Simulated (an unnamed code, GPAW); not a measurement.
# SiS2 (model structure) sheet: optical absorption, part 2 of 2

Wanted: the polarisability per area and the absorbance of a SiS2 (model structure) sheet. The structure is a model built here, which may or may not match a known phase. The cell is first relaxed with the unnamed code.

GPAW 26.7.0; DFT, LDA, plane-wave PAW (GPAW data sets), scalar-relativistic, RPA, optical limit.

So far: The starting structure; Relaxation.

## (3) Ground state

The self-consistent density comes first; it also tells whether there is a gap, which decides the occupations and the need for a Drude term.

This step: DFT, LDA, plane-wave PAW (GPAW data sets), scalar-relativistic, ground state (GPAW 26.7.0).

The cell differs from the one that the last finished run ended in (c 29.282 → 18.810 Å).

gs.py reads:

```python
from ase import Atoms
from ase.dft.bandgap import bandgap
from gpaw import GPAW, PW, FermiDirac

atoms = Atoms(['S', 'S', 'Si'],
              cell=[[3.321025982000, 0.000000000000, 0.000000000000],
                    [0.000000000000, 3.321025982000, 0.000000000000],
                    [0.000000000000, 0.000000000000, 18.809971540000]],
              scaled_positions=[[1.000000000000, 0.000000000000, 0.571577754700],
                                [0.500000000000, 0.500000000000, 0.428422245300],
                                [1.000000000000, 0.500000000000, 0.500000000000]],
              pbc=[True, True, False])
atoms.calc = GPAW(mode=PW(450), xc='LDA', kpts={'size': (7, 7, 1), 'gamma': True},
                  occupations=FermiDirac(0.05), maxiter=150, txt='gs.txt')
print('energy (eV)', atoms.get_potential_energy())
print('Fermi level (eV)', atoms.calc.get_fermi_level())
print('valence electrons', atoms.calc.get_number_of_electrons())
print('gap (eV)', bandgap(atoms.calc, output=None)[0])
print('direct gap (eV)', bandgap(atoms.calc, direct=True, output=None)[0])
atoms.calc.write('gs.gpw')
```

Started as:

```console
$ OMP_NUM_THREADS=1 python gs.py
```

Numbers of over 12 decimals in the logs are rounded to 6 here.

The program printed:

```text
__  _  _
 | _ |_)|_||  |
 |__||  | ||/\| - 26.7.0

Versions:
  Python: 3.12.14
  ASE:    3.29.0
  Numpy:  2.5.5
  Scipy:  1.18.1
  Libxc:  7.0.0

Input parameters:
  mode=PW(ecut=450.000000),
  kpts=MonkhorstPack(size=(7, 7, 1), gamma=True),
  maxiter=150,
  occupations=Occupations(name='fermi-dirac', width=0.05, fixmagmom=False),
  xc=XC(name='LDA')

Diagonalizing LCAO Hamiltonian
Converting LCAO to pw mode
   .-------.
  /|       |
 * |       |
 | |       |
 | |       |
 | |       |
 | |       |
 | |       |
 | |       |
 | |       |
 | |       |
 | |       |
 SSi       |
 | |       |
 | |  S    |
 | |       |
 | |       |
 | |       |
 | |       |
 | |       |
 | |       |
 | |       |
 | |       |
 | .-------.
 |/       /
 *-------*

Atoms  # Å, Bohr magnetons
|   | symbol |        x |        y |         z |    initial magnetic moments |
| 0 |      S | 3.321026 | 0.000000 | 10.751361 | ( 0.0000,  0.0000,  0.0000) |
| 1 |      S | 1.660513 | 1.660513 |  8.058610 | ( 0.0000,  0.0000,  0.0000) |
| 2 |     Si | 3.321026 | 1.660513 |  9.404986 | ( 0.0000,  0.0000,  0.0000) |

Unit cell  # Å
| periodic |        x |        y |         z |   lengths |    angles |
|      yes | 3.321026 | 0.000000 |  0.000000 |  3.321026 | 90.000000 |
|      yes | 0.000000 | 3.321026 |  0.000000 |  3.321026 | 90.000000 |
|       no | 0.000000 | 0.000000 | 18.809972 | 18.809972 | 90.000000 |

Number of symmetries: 4
Symmetry operations  # r_c * U_cc + t_c -> r_c
|   | kind |            matrix            |
| 0 |  E   |  1, 0, 0,  0, 1, 0,  0, 0, 1 |
| 1 |  σ   |  1, 0, 0,  0,-1, 0,  0, 0, 1 |
| 2 |  σ   | -1, 0, 0,  0, 1, 0,  0, 0, 1 |
| 3 |  C2  | -1, 0, 0,  0,-1, 0,  0, 0, 1 |

BZ-sampling:
  Number of BZ points: 49
  Number of IBZ points: 16

  Monkhorst-Pack size: [7, 7, 1]
  Monkhorst-Pack shift: [0, 0, 0]

K-points  # in reciprocal-cell coordinates
|     |                                coordinates |     weight |
|   0 | (  0.00000000,   0.00000000,   0.00000000) | 0.02040816 |
|   1 | (  0.00000000,   0.14285714,   0.00000000) | 0.04081633 |
|   2 | (  0.00000000,   0.28571429,   0.00000000) | 0.04081633 |
|   3 | (  0.00000000,   0.42857143,   0.00000000) | 0.04081633 |
|   4 | (  0.14285714,   0.00000000,   0.00000000) | 0.04081633 |
|   5 | (  0.14285714,   0.14285714,   0.00000000) | 0.08163265 |
|   6 | (  0.14285714,   0.28571429,   0.00000000) | 0.08163265 |
|   7 | (  0.14285714,   0.42857143,   0.00000000) | 0.08163265 |
|   8 | (  0.28571429,   0.00000000,   0.00000000) | 0.04081633 |
|   9 | (  0.28571429,   0.14285714,   0.00000000) | 0.08163265 |
| ... |                                            |            |
|  15 | (  0.42857143,   0.42857143,   0.00000000) | 0.08163265 |

Plane wave coefficients: 4516
Cutoff: 450.000000 eV

Spin-components: 1 (collinear spins)
Bands:           12
Projectors:      15
Spin-degeneracy: 2
Datatype:        complex128

Parallelization:
  kpt:    1
  domain: 1
  band:   1

Density:
  Valence electrons: 16.0
  Components: 1
  Grid points: [18 18 96]
  Charge: 0.0  # |e|

Potential:
  Grid points: [18 18 96]

species:
  S:
    name:    Sulfur
    id:
    Z:       16.0
    valence: 6
    core:    10
    charge:  0.0  # [|e|]
    compensation charges:
      type: gauss
      rc: 0.24  # [Å]
      lmax: 2
    cutoffs:
      filter: 1.77  # [Å]
      core: 1.66  # [Å]
    projectors
    | kind |    occ | energy [eV] | rcut [Å] |
    |   3s |  2.000 |     -17.278 |    0.974 |
    |   3p |  4.000 |      -7.106 |    0.979 |
    |    s |        |       9.933 |    0.974 |
    |    p |        |      20.105 |    0.979 |
    |    d |        |       0.000 |    0.900 |

    Using partial waves for S as LCAO basis

  Si:
    name:    Silicon
    id:
    Z:       14.0
    valence: 4
    core:    10
    charge:  0.0  # [|e|]
    compensation charges:
      type: gauss
      rc: 0.33  # [Å]
      lmax: 2
    cutoffs:
      filter: 1.86  # [Å]
      core: 2.06  # [Å]
    projectors
    | kind |    occ | energy [eV] | rcut [Å] |
    |   3s |  2.000 |     -10.878 |    1.058 |
    |   3p |  2.000 |      -4.162 |    1.058 |
    |    s |        |      16.334 |    1.058 |
    |    p |        |      23.049 |    1.058 |
    |    d |        |       0.000 |    1.058 |

    Using partial waves for Si as LCAO basis

Reference energy: -29507.881070  # eV

eigensolver:
  PPCG
  Converge bands: occupied
  niter=2

density mixing:
  MSR1-Mixer
  Pratt-step length: 0.05
  Maximum mixing coefficient: 0.75
  Old densities: 10
  SVD Regularization: 0.005
  Good broyden scale: 1.0
  Trust region scale: 1.0
  Backstep threshold: 4.0
  History deletion threshold: 6.0
  Fourier metric: weight=20.0, sigma=0.015

occupation numbers:
  Fermi-Dirac:
    width: 0.0500  # eV

poisson solver:
  ecut: 3600.000000  # eV

xc functional:
  name: None

convergence criteria:
- Maximum [total energy] change in last 3 cyles: 0.0005 eV / valence electron
- Maximum integral of absolute [dens]ity change: 0.0001 electrons / valence electron
- Maximum integral of absolute [eigenst]ate change: 4e-08 eV^2 / valence electron
maximum number of iterations: 150

SCF iterations
|iter     |      energy | eigst |  dens |
|iter:   1||  -17.277140 | +0.15 |       |
|iter:   2||  -17.250586 | -1.40 | -0.94 |
|iter:   3||  -17.086978 | -1.08 | -0.97 |
|iter:   4||  -16.956560 | -1.30 | -1.31 |
|iter:   5||  -16.917567 | -2.26 | -1.58 |
|iter:   6||  -16.917123 | -3.57 | -2.00 |
|iter:   7||  -16.917085c| -4.60 | -2.78 |
|iter:   8||  -16.917081c| -5.66 | -3.48 |
|iter:   9||  -16.917081c| -6.47 | -4.11c|
|iter:  10||  -16.917081c| -7.29 | -4.73c|
|iter:  11||  -16.917081c| -7.72c| -5.17c|

Converged in 11 steps
Energy contributions relative to reference atoms: (reference = -29507.881070)

Energy contributions:
  Kinetic:          20.174151
  Coulomb:         -18.567100
  Zero:              0.033569
  External:          0.000000
  Xc:              -18.557700
  Entropy:          -0.000000
  Spinorbit:         0.000000
  ----------------------------
  Free energy:     -16.917081
  Extrapolated:    -16.917081

dipole moment: (-17.824790, -10.631055, -0.000010)  # |e|*Ang

Fermi level: -1.837
Eigenvalues  # (at kpt = [0.000, 0.000, 0.000])
| band index |      eig [eV] | occ [0-2] |
|          0 |       -17.920 |     2.000 |
|          1 |       -15.824 |     2.000 |
|          2 |        -8.490 |     2.000 |
|          3 |        -6.138 |     2.000 |
|          4 |        -6.138 |     2.000 |
|          5 |        -5.253 |     2.000 |
|          6 |        -3.201 |     2.000 |
|          7 |        -3.201 |     2.000 |
|          8 |        -1.094 |     0.000 |
|          9 |        -0.394 |     0.000 |
|         10 |         3.646 |     0.000 |
|         11 |         3.646 |     0.000 |

Gap: 1.556 eV
Transition (v -> c):
  (s=0, k=3, n=7, [0.00, 0.43, 0.00]) -> (s=0, k=0, n=8, [0.00, 0.00, 0.00])
Direct/indirect transitions are different
Direct gap: 2.107 eV
Transition at: (s=0, k=0, n=7, [0.00, 0.00, 0.00])
vacuum-level: 3.022  # V

--- standard output ---
energy (eV) -16.917081
Fermi level (eV) -1.836518
valence electrons 16.0
gap (eV) 1.555995
direct gap (eV) 2.107135
```

Numbers from this step:

- energy: -16.92 eV
- Fermi energy: -1.837 eV
- gap on the k-mesh: 1.556 eV
- direct gap on the mesh: 2.107 eV
- electrons: 16

There is a gap, 1.56 eV on this mesh (points off the mesh can give less), so no carriers' term is needed.

## (4) Bands for the response

At the fixed density, many empty bands are solved on the mesh of the response, since the spectrum sums over them.

This step: DFT, LDA, plane-wave PAW (GPAW data sets), scalar-relativistic, bands at fixed density (GPAW 26.7.0).

nscf.py reads:

```python
from ase.dft.bandgap import bandgap
from gpaw import GPAW, FermiDirac

calc = GPAW('gs.gpw').fixed_density(kpts={'size': (20, 20, 1), 'gamma': True}, nbands=50, convergence={'bands': 44},
                                    occupations=FermiDirac(0.001), txt='nscf.txt')
print('gap (eV)', bandgap(calc, output=None)[0])
print('direct gap (eV)', bandgap(calc, direct=True, output=None)[0])
print('top band over the Fermi level (eV)', min(calc.get_eigenvalues(kpt=k)[43] for k in range(len(calc.get_ibz_k_points()))) - calc.get_fermi_level())
calc.write('full.gpw', mode='all')
```

Started as:

```console
$ OMP_NUM_THREADS=1 python nscf.py
```

The program printed:

```text
Diagonalizing LCAO Hamiltonian
Converting LCAO to pw mode
convergence criteria:
- Maximum integral of absolute [eigenst]ate change: 4e-08 eV^2 / valence electron
maximum number of iterations: 150

SCF iterations
|iter     |      energy | eigst |  dens |
|iter:   1||             | +3.64 |       |
|iter:   2||             | +2.27 |       |
|iter:   3||             | +1.24 |       |
|iter:   4||             | +0.22 |       |
|iter:   5||             | -0.71 |       |
|iter:   6||             | -1.51 |       |
|iter:   7||             | -2.27 |       |
|iter:   8||             | -2.95 |       |
|iter:   9||             | -3.65 |       |
|iter:  10||             | -4.28 |       |
|iter:  11||             | -4.93 |       |
|iter:  12||             | -5.50 |       |
|iter:  13||             | -6.09 |       |
|iter:  14||             | -6.57 |       |
|iter:  15||             | -7.05 |       |
|iter:  16||             | -7.42c|       |
SCF steps: 16
  __  _  _
 | _ |_)|_||  |
 |__||  | ||/\| - 26.7.0

Versions:
  Python: 3.12.14
  ASE:    3.29.0
  Numpy:  2.5.5
  Scipy:  1.18.1
  Libxc:  7.0.0

Input parameters:
  mode=PW(ecut=450.000000),
  convergence={'bands': 44},
  gpts=array([18, 18, 96]),
  kpts=MonkhorstPack(size=(20, 20, 1), gamma=True),
  maxiter=150,
  nbands=50,
  occupations=Occupations(name='fermi-dirac', width=0.001, fixmagmom=False),
  parallel={},
  xc=XC(name='LDA')

--- standard output ---
gap (eV) 1.521483
direct gap (eV) 2.107135
top band over the Fermi level (eV) 16.627279
```

This step gave:

```
gap on the k-mesh : 1.521 eV
```

## (5) Dielectric function, RPA

Transitions between filled and empty bands, summed over the zone, give the optical response, so mesh, band count and broadening shape it.

The induced potential is part of this response.

This step: DFT, LDA, plane-wave PAW (GPAW data sets), scalar-relativistic, RPA, optical limit (GPAW 26.7.0).

df.py reads:

```python
from gpaw.response.df import DielectricFunction

df = DielectricFunction('full.gpw', frequencies={'type': 'nonlinear', 'domega0': 0.03, 'omega2': 8},
                        ecut=30,
                        eta=0.05,
                        nbands=44,
                        truncation='2D',
                        txt='df.txt')
for direction in ['x', 'z']:
    df.get_polarizability(xc='RPA', direction=direction, filename=f'df_{direction}.csv')
```

Started as:

```console
$ OMP_NUM_THREADS=1 python df.py
```

The program printed:

```text
Using integrator: PointIntegrator
NonLinearFrequencyDescriptor(from 0.000 to 35.755 eV, 419 points)
Nonperiodic BCs:  [False False  True]
Using integrator: PointIntegrator
NonLinearFrequencyDescriptor(from 0.000 to 35.755 eV, 419 points)
Nonperiodic BCs:  [False False  True]

Calculating chi0 body with:
    Ground state adapter containing:
    Number of spins: 1
    Number of kpoints: 400
    Number of irreducible kpoints: 121
    Number of completely occupied states: 8
    Number of partially occupied states: 8

    Linear response parametrization:
    q_c: [0.0, 0.0, 0.0]
    Number of frequency points: 419
    Planewave cutoff: 30.0
    Number of bands: 44
    Number of planewaves: 89
    Broadening (eta): 0.05

Integrating chi0 body.

Symmetries of q_c:
    Direct symmetries (Uq -> q): 4
    Indirect symmetries (TUq -> q): 4
In total 8 allowed symmetries.

121 groups of equivalent kpoints. 69.75% reduction.

Integral kind: spectral function

Calculating chi0 optical extensions with:
    Ground state adapter containing:
    Number of spins: 1
    Number of kpoints: 400
    Number of irreducible kpoints: 121
    Number of completely occupied states: 8
    Number of partially occupied states: 8

    Linear response parametrization:
    Number of frequency points: 419
    Planewave cutoff: 30.0
    Number of bands: 44
    Number of planewaves: 89
    Broadening (eta): 0.05
Integrating chi0 head and wings.

Symmetries of q_c:
    Direct symmetries (Uq -> q): 4
    Indirect symmetries (TUq -> q): 4
In total 8 allowed symmetries.

121 groups of equivalent kpoints. 69.75% reduction.

Integral kind: spectral function wings
```

This step gave:

* static polarisability along x: 1.921 Å

Some rows of df_x.csv (energy; Re and Im without local fields; Re and Im with them):

```text
0.000000, 2.322248, -0.000000, 1.920606, 0.000000
0.460735, 2.335237, 0.002843, 1.930756, 0.002221
0.943989, 2.378218, 0.006142, 1.964354, 0.004803
1.451455, 2.461656, 0.010562, 2.029695, 0.008287
1.984998, 2.614618, 0.021075, 2.150382, 0.016680
2.546682, 2.784333, 0.101370, 2.280790, 0.093324
3.138794, 3.096387, 0.122319, 2.490445, 0.134916
3.763875, 3.860160, 0.132715, 3.016159, 0.106535
4.424758, 5.128030, 0.573527, 3.849885, 0.391775
5.124608, 6.487821, 4.700700, 5.764647, 2.668090
5.866977, -3.135515, 9.921129, -0.833356, 10.261457
6.655862, 0.235390, 2.735933, -0.256706, 2.491253
7.495775, 1.617998, 2.770327, 0.741288, 1.693699
8.391833, -1.013270, 2.565290, -0.659624, 1.876845
9.349861, -1.425012, 2.584227, -0.832270, 2.018082
10.376517, -1.539485, 1.495771, -0.969645, 1.456110
11.479449, -1.432249, 0.955420, -1.029364, 1.070198
12.667487, -1.273241, 0.533881, -0.929234, 0.710694
13.950874, -0.903671, 0.352576, -0.765328, 0.481727
15.341572, -0.737893, 0.227744, -0.654690, 0.325071
```

The absorbance of the free sheet, E ∥ x has structure finer than the step of the table below, so its rows give means over 1 eV, whole bins alone (the curve runs from 0 to 16.5 eV). Peaks (eV: height): 5.5: 21.7, 5.9: 27.0, 6.9: 13.0, 8.1: 13.1, 8.8: 13.4.

Sum at mesh points, not converged in k; values under the direct gap are tails of Lorentzian lines. Table of absorbance of the free sheet, E ∥ x by photon energy; means over each step:

| photon energy (eV) | absorbance of the free sheet, E ∥ x (%) |
| --- | --- |
| 1 | 0.00369 |
| 2 | 0.0465 |
| 3 | 0.224 |
| 4 | 0.778 |
| 5 | 7.94 |
| 6 | 16.1 |
| 7 | 9.03 |
| 8 | 10.9 |
| 9 | 11.3 |
| 10 | 9.07 |
| 11 | 7.46 |
| 12 | 6.49 |
| 13 | 4.95 |
| 14 | 4.02 |
| 15 | 3.21 |
| 16 | 2.46 |

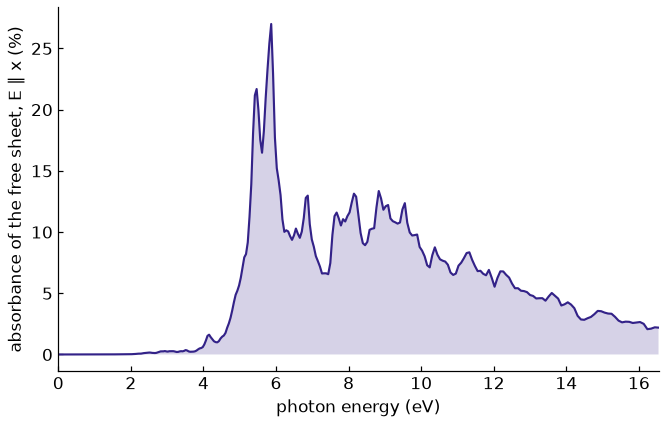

Absorbance of the free sheet, E ∥ x against photon energy.

The Im polarisability per area has structure finer than the step of the table below, so its rows give means over 1 eV, whole bins alone (the curve runs from 0 to 16.5 eV). Peaks (eV: height): E ∥ x 5.5: 8.15, 5.9: 10.3, 8.1: 2.93; E ∥ z 11.8: 0.163, 14.0: 0.275, 15.6: 0.365.

Sum at mesh points, not converged in k; values under the direct gap are tails of Lorentzian lines. The Im polarisability per area by photon energy; means over each step:

| photon energy (eV) | E ∥ x (Å) | E ∥ z (Å) |
| --- | --- | --- |
| 1 | 0.00527 | 1.2e-4 |
| 2 | 0.0329 | 2.6e-4 |
| 3 | 0.116 | 6.6e-4 |
| 4 | 0.300 | 0.00210 |
| 5 | 2.81 | 0.00600 |
| 6 | 5.35 | 0.0172 |
| 7 | 2.27 | 0.0279 |
| 8 | 2.43 | 0.0617 |
| 9 | 2.24 | 0.0585 |
| 10 | 1.58 | 0.0826 |
| 11 | 1.15 | 0.118 |
| 12 | 0.912 | 0.144 |
| 13 | 0.632 | 0.141 |
| 14 | 0.474 | 0.230 |
| 15 | 0.347 | 0.259 |
| 16 | 0.249 | 0.332 |

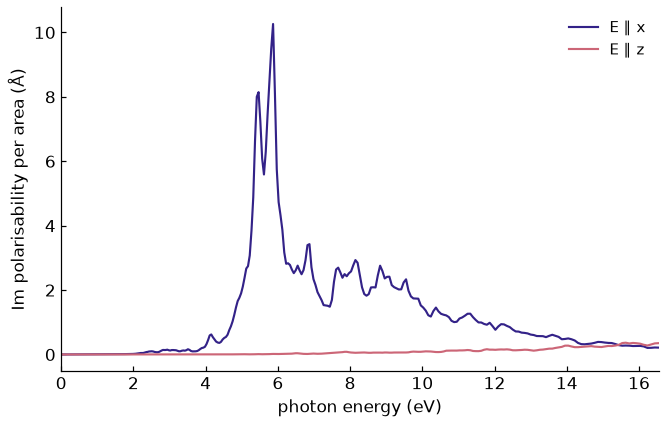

Im polarisability per area against photon energy.

## (6) What came out

```yaml
static_polarisability_along_x: 1.92 Å
```

**Reading.** At this level (LDA, RPA) the SiS2 sheet has a static in-plane polarisability of 1.92 Å and absorbs 0.1 % of green light at normal incidence. On the mesh the gap is 1.52 eV and the least direct gap 2.11 eV, so on this mesh the band edges lie at different points. Excitons and phonon-assisted transitions are missing; LDA gaps are as a rule too small, which pulls the onset down and the polarisability up. The curves end at 17 eV, about where the summed bands run out. GPAW gives the polarisability directly, with the Coulomb interaction cut off across the sheet. The sum runs over mesh points 0.09 Å⁻¹ apart with no interpolation, so peaks are partly noise of the mesh and static values carry its error.

[Machine, clock and banner lines and Python warnings are left out of the logs.]

[Logs are printed without paths, hosts, clocks, repeated set-up lines and the standing remarks that a program may print on its own settings, such as how far it seeks lower states.]

[Hosts, paths, dates, database ids (printed as entryN), source tags and the programs' standing remarks are cut or masked in the printed files.]
